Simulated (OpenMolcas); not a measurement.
**V²⁺ among point charges: CASSCF levels and susceptibility**

How does a field of 6 point charges split the states of V²⁺, and what χT follows?

Program: OpenMolcas 26.06. Level of theory: state-averaged CASSCF, spin-orbit coupling by RASSI with atomic mean-field integrals. These are calculated values, not measurements, unless marked.

1 further run of the same task is left out (it didn't finish).

## Step 1: The atom as given

```
Species                           : V²⁺ (vanadium, Z = 23, 21 electrons)
Basis                             : ANO-RCC-VTZP [6s5p3d2f1g], 59 functions
Scalar Hamiltonian                : DKH2, point nucleus
Inactive shells                   : 1s 2s 2p 3s 3p
Active space                      : 3 electrons in 5 orbitals (3d)
Some configurations of this space : 3d³
Orbitals                          : optimised for each spin and parity, averaged over all roots
```

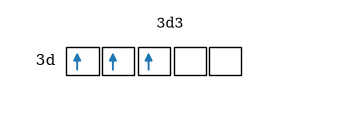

Outer shells as boxes.

The ion sits among 6 point charges of -2.2 e arranged as an octahedron (Oh), 2.06 Å from the ion. The active orbitals were held to one l.

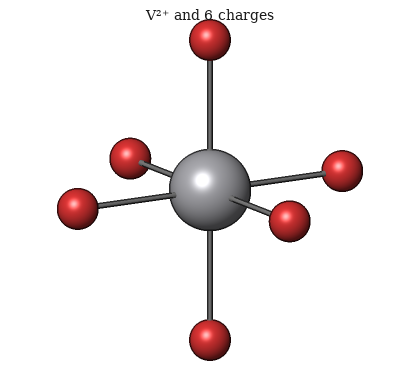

The ion and the point charges (red).

The work runs as a chain of OpenMolcas steps in one folder; each step below is one input file. Labels, J, g values, rates, χT and fits are worked out afterwards by a script from the matrices that RASSI stores. The input lists half of the charges; inversion (Group=XYZ) makes the rest.

## Step 2: Basis and integrals

a.inp

```
&GATEWAY
Coord
1

V 0.0 0.0 0.0
Basis=ANO-RCC-VTZP
Group=XYZ
NoMove
AngMom=0.0 0.0 0.0
AMFI
XField
3 Angstrom 0
2.060000 0.000000 0.000000 -2.200000
0.000000 2.060000 0.000000 -2.200000
0.000000 0.000000 2.060000 -2.200000
&SEWARD
```

Output:

```text
Basis set label: V.ANO-RCC...6S5P3D2F1G.

      Electronic valence basis set:
      ------------------
      Associated Effective Charge  23.000000 au
      Associated Actual Charge     23.000000 au
      Nuclear Model: Point charge

      Shell  nPrim  nBasis  Cartesian Spherical Contaminant
         s      21       6        X
         p      15       5        X
         d      10       3                 X
         f       6       2                 X
         g       4       1                 X
                  Relativistic Douglas-Kroll-Hess integrals:
                    - DKH order of Hamiltonian: 2
                    - DKH order of Properties : 0
                  Atomic mean-field integrals
```

## Step 3: CASSCF: quartets of even parity, 10 roots

a.inp

```
&RASSCF
FileOrb=start.orb
Symmetry=1
Spin=4
nActEl=3 0 0
Inactive=3 6
Ras2=5 0
CIRoot=10 10 1
SDav=10
CIMx=300
Iter=120 100
PrWF=0.3
OrbListing=Nothing
MaxOrb=0
SupSym
1
15 4 5 6 7 8 12 13 14 15 16 17 18 19 20 21
0
LevShft=1.5
>>> COPY $Project.JobIph JOB001
```

start.orb holds the contracted functions of the basis, ordered by shell, or the orbitals of the step before.

Output, cut to the lines that bear on the results:

```text
[...]
      Number of active orbitals                  5
[...]
      Spin quantum number                      1.5
[...]
      Active orbitals                            5   0
[...]
      Number of CSFs                            10
      Number of root(s) required                10
[...]
      Convergence after 14 iterations
[...]
      Natural orbitals and occupation numbers for root  1
      sym 1:   1.000000   1.000000  -0.000000   1.000000  -0.000000
      Natural orbitals and occupation numbers for root  2
      sym 1:   1.000000   0.238351   0.238351   0.761649   0.761649
      Natural orbitals and occupation numbers for root  3
      sym 1:   1.000000   0.238235   0.761765   0.761765   0.238235
::    RASSCF root number  1 Total energy:   -954.26314428
::    RASSCF root number  2 Total energy:   -954.23544584
::    RASSCF root number  3 Total energy:   -954.23544584
[...]
::    RASSCF root number  7 Total energy:   -954.20842088
::    RASSCF root number  8 Total energy:   -954.16418116
::    RASSCF root number  9 Total energy:   -954.16418116
::    RASSCF root number 10 Total energy:   -954.16418116
```

## Step 4: CASSCF: doublets of even parity, 40 roots

a.inp

```
&RASSCF
FileOrb=start.orb
Symmetry=1
Spin=2
nActEl=3 0 0
Inactive=3 6
Ras2=5 0
CIRoot=40 40 1
SDav=40
CIMx=300
Iter=120 100
PrWF=0.3
OrbListing=Nothing
MaxOrb=0
SupSym
1
15 4 5 6 7 8 12 13 14 15 16 17 18 19 20 21
0
LevShft=1.5
>>> COPY $Project.JobIph JOB002
```

Output, cut to the lines that bear on the results:

```text
[...]
      Number of active orbitals                  5
[...]
      Spin quantum number                      0.5
[...]
      Active orbitals                            5   0
[...]
      Number of CSFs                            40
      Number of root(s) required                40
[...]
      Convergence after 13 iterations
[...]
      Natural orbitals and occupation numbers for root  1
      sym 1:   0.956272   1.011300   0.063820   0.952872   0.015736
      Natural orbitals and occupation numbers for root  2
      sym 1:   0.990691   0.935663   0.015736   0.994091   0.063820
      Natural orbitals and occupation numbers for root  3
      sym 1:   0.997541   0.966600   0.048451   0.915909   0.071500
::    RASSCF root number  1 Total energy:   -954.19575383
::    RASSCF root number  2 Total energy:   -954.19575383
::    RASSCF root number  3 Total energy:   -954.19285572
[...]
::    RASSCF root number 27 Total energy:   -954.10873734
::    RASSCF root number 28 Total energy:   -954.09931865
::    RASSCF root number 29 Total energy:   -954.09931865
::    RASSCF root number 30 Total energy:   -954.09931865
```

## Step 5: State interaction with spin-orbit coupling

a.inp

```
&RASSI
NrOfJobIphs=2 10 40
1 2 3 4 5 6 7 8 9 10
1 2 3 4 5 6 7 8 9 10 11 12 13 14 15 16 17 18 19 20 21 22 23 24 25 26 27
28 29 30 31 32 33 34 35 36 37 38 39 40
IphNames
JOB001
JOB002
EJob
SpinOrbit
DIPRint=1.0
SOCoupling=1000.0
Subsets=2
Property=9
'ANGMOM' 1 'ANGMOM' 2 'ANGMOM' 3 'MLTPL  1' 1 'MLTPL  1' 2 'MLTPL  1' 3
'AMFI' 1 'AMFI' 2 'AMFI' 3
SOProperty=3
'ANGMOM' 1 'ANGMOM' 2 'ANGMOM' 3
```

Output:

```text
SPIN-FREE ENERGIES:
  (Shifted by EMIN (a.u.) =       -954.2631442809)

 SF State       Relative EMIN(au)   Rel lowest level(eV)    D:o, cm**(-1)      L_eff

     1             0.0000000000        0.0000000000              0.0000         2.8
     2             0.0276984361        0.7537128425           6079.1040         2.8
     3             0.0276984361        0.7537128425           6079.1040         2.8
     4             0.0276984361        0.7537128425           6079.1040         2.8
     5             0.0547233985        1.4890995333          12010.3977         2.7
     6             0.0547233985        1.4890995333          12010.3977         2.7
     7             0.0547233985        1.4890995333          12010.3977         2.7
    11             0.0673904491        1.8337875407          14790.4940         3.7
    12             0.0673904498        1.8337875591          14790.4941         3.7
    13             0.0702885619        1.9126492070          15426.5562         3.9
    14             0.0702885624        1.9126492203          15426.5563         3.9
    15             0.0702885624        1.9126492203          15426.5563         3.9
    16             0.0786865613        2.1411704118          17269.7040         3.8
    17             0.0865529717        2.3552263425          18996.1815         3.2
    18             0.0865529721        2.3552263551          18996.1816         3.2
    19             0.0865529727        2.3552263722          18996.1818         3.2
    20             0.0951277225        2.5885572010          20878.1218         3.6
    21             0.0951277225        2.5885572010          20878.1218         3.6
    22             0.0951277225        2.5885572010          20878.1218         3.6
    23             0.0980315881        2.6675754075          21515.4467         4.2
    24             0.0980315881        2.6675754075          21515.4467         4.2
    25             0.0980315881        2.6675754075          21515.4467         4.2
    26             0.0985735256        2.6823222776          21634.3882         3.6
    27             0.0985735256        2.6823222776          21634.3882         3.6
    10             0.0989631201        2.6929236839          21719.8943         1.3
     8             0.0989631201        2.6929236839          21719.8943         1.3
     9             0.0989631201        2.6929236839          21719.8943         1.3
    28             0.1223398750        3.3290375925          26850.4990         3.4
    29             0.1223398750        3.3290375925          26850.4990         3.4
    30             0.1223398755        3.3290376065          26850.4991         3.4
    31             0.1369850925        3.7275542617          30064.7527         4.4
    32             0.1369850941        3.7275543057          30064.7530         4.4
    33             0.1369850941        3.7275543057          30064.7530         4.4
    34             0.1467844844        3.9942093004          32215.4706         2.9
    35             0.1467844844        3.9942093004          32215.4706         2.9
    36             0.1467844844        3.9942093004          32215.4706         2.9
    37             0.1544069429        4.2016269636          33888.4069         2.9
    38             0.1638256339        4.4579226009          35955.5706         3.1
    39             0.1638256339        4.4579226009          35955.5706         3.1
    40             0.1638256345        4.4579226181          35955.5707         3.1
Eigenvalues of complex Hamiltonian:
   -----------------------------------
  (Shifted by EMIN (a.u.) =       -954.2631442809)

 SO State       Relative EMIN(au)   Rel lowest level(eV)    D:o, cm**(-1)     J-value

     1            -0.0000517954        0.0000000000              0.0000         2.5
     2            -0.0000517954        0.0000000000              0.0000         2.7
     3            -0.0000517954        0.0000000000              0.0000         2.5
     4            -0.0000517954        0.0000000000              0.0000         2.7
     5             0.0273910553        0.7467580125           6023.0096         2.4
     6             0.0273910553        0.7467580125           6023.0096         2.4
     7             0.0275774903        0.7518311655           6063.9273         2.5
     8             0.0275774903        0.7518311655           6063.9273         2.5
     9             0.0275774903        0.7518311655           6063.9273         2.7
    10             0.0275774903        0.7518311655           6063.9273         2.7
    11             0.0278107341        0.7581780533           6115.1184         3.0
    12             0.0278107341        0.7581780533           6115.1184         3.0
    13             0.0278107341        0.7581780533           6115.1184         2.5
    14             0.0278107341        0.7581780533           6115.1184         2.5
    15             0.0278566847        0.7594284318           6125.2034         2.8
    16             0.0278566847        0.7594284318           6125.2034         2.8
    17             0.0542307774        1.4771040569          11913.6477         2.2
    18             0.0542307774        1.4771040569          11913.6477         2.2
    19             0.0542649900        1.4780350284          11921.1565         2.3
    20             0.0542649900        1.4780350284          11921.1565         2.3
    21             0.0542649900        1.4780350284          11921.1565         2.2
    22             0.0542649900        1.4780350284          11921.1565         2.2
    23             0.0550044042        1.4981555129          12083.4391         3.0
    24             0.0550044042        1.4981555129          12083.4391         3.0
    25             0.0550044042        1.4981555129          12083.4391         2.7
    26             0.0550044042        1.4981555129          12083.4391         2.7
    27             0.0554538546        1.5103856828          12182.0821         3.1
    28             0.0554538546        1.5103856828          12182.0821         3.1
    29             0.0673315442        1.8335940830          14788.9336         2.8
    30             0.0673315442        1.8335940830          14788.9336         2.8
    31             0.0673315449        1.8335941010          14788.9338         3.1
    32             0.0673315449        1.8335941010          14788.9338         3.1
    33             0.0701839652        1.9112124115          15414.9677         3.2
    34             0.0701839652        1.9112124115          15414.9677         3.2
    35             0.0701839656        1.9112124225          15414.9678         3.4
    36             0.0701839656        1.9112124225          15414.9678         3.4
    37             0.0705086804        1.9200483616          15486.2344         3.0
    38             0.0705086804        1.9200483616          15486.2344         3.0
    39             0.0787968330        2.1455804844          17305.2737         3.1
    40             0.0787968330        2.1455804844          17305.2737         3.1
    41             0.0864118938        2.3527968455          18976.5863         2.6
Weights of the five most important spin-orbit-free states for each spin-orbit state.

 SO State  Total energy (au)           Spin-free states, spin, and weights
 -------------------------------------------------------------------------------------------------------
    1        -0.000052       1 1.5  0.9985    4 1.5  0.0006    2 1.5  0.0005    3 1.5  0.0003   17 0.5  0.0001
    2        -0.000052       1 1.5  0.9985    2 1.5  0.0006    3 1.5  0.0005    4 1.5  0.0002   19 0.5  0.0001
    3        -0.000052       1 1.5  0.9985    4 1.5  0.0007    3 1.5  0.0004    2 1.5  0.0003   18 0.5  0.0000
    4        -0.000052       1 1.5  0.9985    3 1.5  0.0007    2 1.5  0.0004    4 1.5  0.0003   18 0.5  0.0001
    5         0.027391       3 1.5  0.3332    4 1.5  0.3332    2 1.5  0.3332    5 1.5  0.0001    6 1.5  0.0001
    6         0.027391       2 1.5  0.3332    3 1.5  0.3332    4 1.5  0.3332    6 1.5  0.0001    7 1.5  0.0001
    7         0.027577       4 1.5  0.5677    3 1.5  0.2227    2 1.5  0.2072    1 1.5  0.0014    7 1.5  0.0003
    8         0.027577       4 1.5  0.5678    3 1.5  0.2179    2 1.5  0.2119    1 1.5  0.0014    7 1.5  0.0003
    9         0.027577       2 1.5  0.4578    3 1.5  0.4424    4 1.5  0.0974    1 1.5  0.0014    6 1.5  0.0003
   10         0.027577       2 1.5  0.4531    3 1.5  0.4472    4 1.5  0.0973    1 1.5  0.0014    6 1.5  0.0003
   11         0.027811       4 1.5  0.5678    2 1.5  0.2157    3 1.5  0.2146    6 1.5  0.0005    5 1.5  0.0005
   12         0.027811       4 1.5  0.5670    3 1.5  0.2183    2 1.5  0.2128    5 1.5  0.0006    6 1.5  0.0005
```

Time for these steps: 30 s (1 thread, shared host).

States without spin-orbit coupling:

```
state  degeneracy  E (cm-1)  free-ion L (%)
  4A2           1         0         F (100)
  4T2           3      6079         F (100)
  4T1           3     12010          F (89)
   2E           2     14790          G (63)
  2T1           3     15427          G (53)
  2A1           1     17270         G (100)
  2T2           3     18996          D (48)
  2T1           3     20878          H (49)
  2T2           3     21515          H (50)
   2E           2     21634          H (52)
  4T1           3     21720          P (89)
  2T1           3     26850          H (45)
  2T1           3     30065          H (67)
  2T2           3     32215          D (47)
  2A2           1     33888         F (100)
  2T2           3     35956          F (58)
   2E           2     38761          D (60)
  2T1           3     40873          F (80)
   2E           2     55761          D (77)
  2T2           3     60456          D (88)
```

With spin-orbit coupling:

```csv
E (cm-1),Degeneracy,Label,2S+1,g
0.0,4,Γ8,4,
6023,2,Γ7,4,2.94 2.94 2.94
6064,4,Γ8,4,
6115,4,Γ8,4,
6125,2,Γ6,4,2.39 2.39 2.39
11914,2,Γ7,4,1.16 1.16 1.16
11921,4,Γ8,4,
12083,4,Γ8,4,
12182,2,Γ6,4,4.15 4.15 4.15
14789,4,Γ8,2,
15415,4,Γ8,2,
15486,2,Γ6,2,0.04 0.04 0.04
17305,2,Γ6,2,2.48 2.48 2.48
18977,4,Γ8,2,
19063,2,Γ7,2,1.00 1.00 1.00
20765,2,Γ6,2,0.12 0.12 0.12
20890,4,Γ8,2,
21501,4,Γ8,2,
21518,2,Γ7,2,0.81 0.81 0.81
21613,4,Γ8,2,
21643,2,Γ6,4,2.86 2.86 2.86
21737,4,Γ8,4,
21801,2,Γ7,4,2.42 2.42 2.42
21866,4,Γ8,4,
```

Principal g values are given for doublets only; a zero marks a field direction without first-order Zeeman splitting.

Powder χT (cm³ K/mol): 1.75 at 2 K, 1.75 at 5 K, 1.75 at 10 K, 1.75 at 20 K, 1.76 at 50 K, 1.78 at 100 K, 1.79 at 150 K, 1.81 at 200 K, 1.82 at 250 K, 1.84 at 300 K.

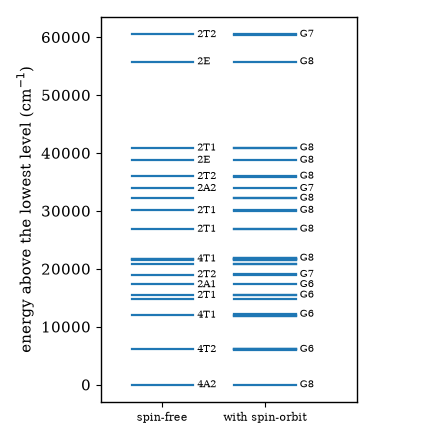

The states in the field without (left) and with (right) spin-orbit coupling.

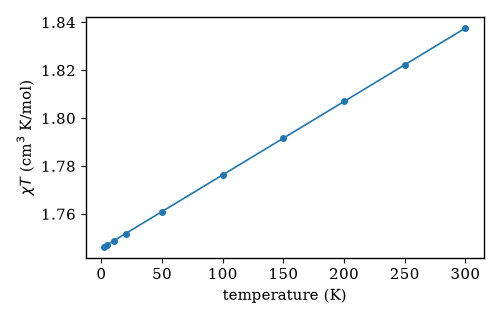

χT against temperature.

## Step 6: Outcome

| quantity | value |
| --- | --- |
| method | CASSCF |
| spin-free ground state | 4A2, 1-fold in its orbital part |
| first state of the same spin within the active space | 4T2 at 6080 cm⁻¹ |
| lowest level | 4-fold Γ8 |
| next level | 6023.0 cm⁻¹ |
| χT at 300 K | 1.84 cm³ K/mol |
| effective moment at 300 K | 3.83 μB |

The spin-free ground state (4A2) comes to 100 % from free-ion F terms and keeps the highest spin of the shell. χT at 300 K is 1.84, against 1.88 cm³ K/mol for the spin alone; near agreement at one temperature doesn't show that the orbital moment is quenched. The field of point charges can differ much from that of real complexes. This is an electrostatic model: the charges have no orbitals.

Cost: the OpenMolcas run behind this took 30 s on one thread (processor not recorded).
